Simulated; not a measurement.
## Single-point calculation, with input and output: C2H8Si

C2H8Si, computed with RHF-CCSD(T), frozen core/def2-TZVPP.

The geometry comes from this level: PBE0-D4/def2-TZVP.

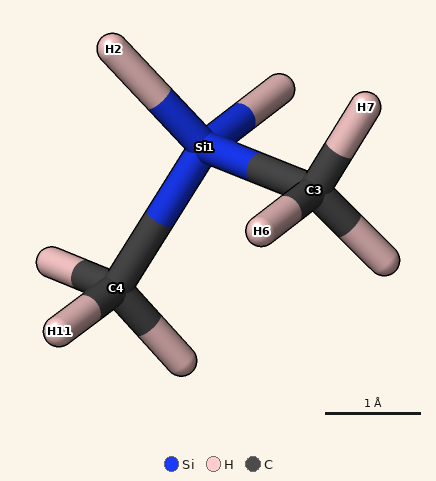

*The structure as given in the input (stick view, seen at a tilt; atoms are numbered from 1 in the order of the input).*

Bond lengths as drawn: C–H 1.09 Å, C–Si 1.87 Å and H–Si 1.49 Å.

**The input**
```yaml
crystal:
  periodic: [false, false, false]
  atoms:
    - {symbol: Si, position_ang: [0.748414, -0.290743, -0.813914]}
    - {symbol: H, position_ang: [1.707524, 0.343622, 0.135586]}
    - {symbol: C, position_ang: [-0.189887, -1.652714, 0.062756]}
    - {symbol: C, position_ang: [-0.411639, 1.011736, -1.493437]}
    - {symbol: H, position_ang: [1.548055, -0.875309, -1.928746]}
    - {symbol: H, position_ang: [-0.770086, -1.251029, 0.897352]}
    - {symbol: H, position_ang: [0.493003, -2.407236, 0.459764]}
    - {symbol: H, position_ang: [-0.882162, -2.151003, -0.620585]}
    - {symbol: H, position_ang: [0.142462, 1.805101, -2.000199]}
    - {symbol: H, position_ang: [-1.108847, 0.575131, -2.213001]}
    - {symbol: H, position_ang: [-0.996668, 1.468846, -0.691364]}
basis:
  gaussian: {orbitals: def2-TZVPP}
correlation: {method: ccsd_t}
```

Machine: 8 threads of Intel Xeon, 31 GiB of memory available, shared host.

Launch command:
```bash
dft run in.yaml --threads 8 --pin off --events-out ev --progress --plain --max-ram 19148MiB
```

**The program's output**
```
Functional definition: HF
  name "HF"
  cite "Fock, Z. Phys. 61, 126 (1930) doi:10.1007/BF01340294"
  parent pbe
  exchange = exact_x
  correlation = 0
1209 factors; integrals over basis functions are off by at most 8.4e-4 eV
mean field evaluation 1: about -10048.4008 eV, gradient 3.3e1 eV
mean field evaluation 2: about -10048.5285 eV, gradient 3.3e1 eV
mean field evaluation 4: about -10051.4244 eV, gradient 2.8e0 eV
mean field evaluation 8: about -10051.4609 eV, gradient 8.2e-2 eV
mean field evaluation 16: about -10050.8446 eV, gradient 1.3e1 eV
mean field -10051.46092268 eV, -369.3843757836 hartree, gradient 8.8e-7 eV, S^2 0.000000; 0 other end points of the search recorded, 0 dependent functions left out
7 core orbitals not correlated: weight in the atoms' cores, before any rotation towards them, 1.000 or more for the frozen orbitals, at most 0.000 for the correlated occupied ones
reference -10051.46092268 eV, -369.3843757836 hartree; 10, 10 occupied and 199, 199 virtual orbitals, 1209 factors
second order -13.43571546 eV of doubles, -0.00000000 eV of singles
cycle   1  -14.34352145 eV  change   -9.1e-1 eV  update   7.3e-2
cycle   2  -14.72158943 eV  change   -3.8e-1 eV  update   2.2e-2
cycle   3  -14.75957110 eV  change   -3.8e-2 eV  update   6.8e-3
cycle   4  -14.75755296 eV  change    2.0e-3 eV  update   1.9e-3
cycle   5  -14.75727428 eV  change    2.8e-4 eV  update   5.5e-4
cycle   6  -14.75719887 eV  change    7.5e-5 eV  update   1.8e-4
cycle   7  -14.75719695 eV  change    1.9e-6 eV  update   4.9e-5
cycle   8  -14.75720382 eV  change   -6.9e-6 eV  update   1.5e-5
perturbative correction -0.51474386 eV, -0.0189164881 hartree
Total energy: -10066.73287037 eV, -369.9456095094 hartree
```

**Key numbers**

| quantity | value |
| --- | --- |
| outcome | converged |
| total energy | −10066.7329 eV |
| mean-field energy | −10051.4609 eV |
| CCSD correlation | −14.7572 eV |
| (T) correction | −0.5147 eV |
| T1 diagnostic | 0.009 |
| SCF solution under orbital rotations | stable |
| wall time | 5.5 s (CPU time 39 s) |
| peak memory | 3.3 GiB |
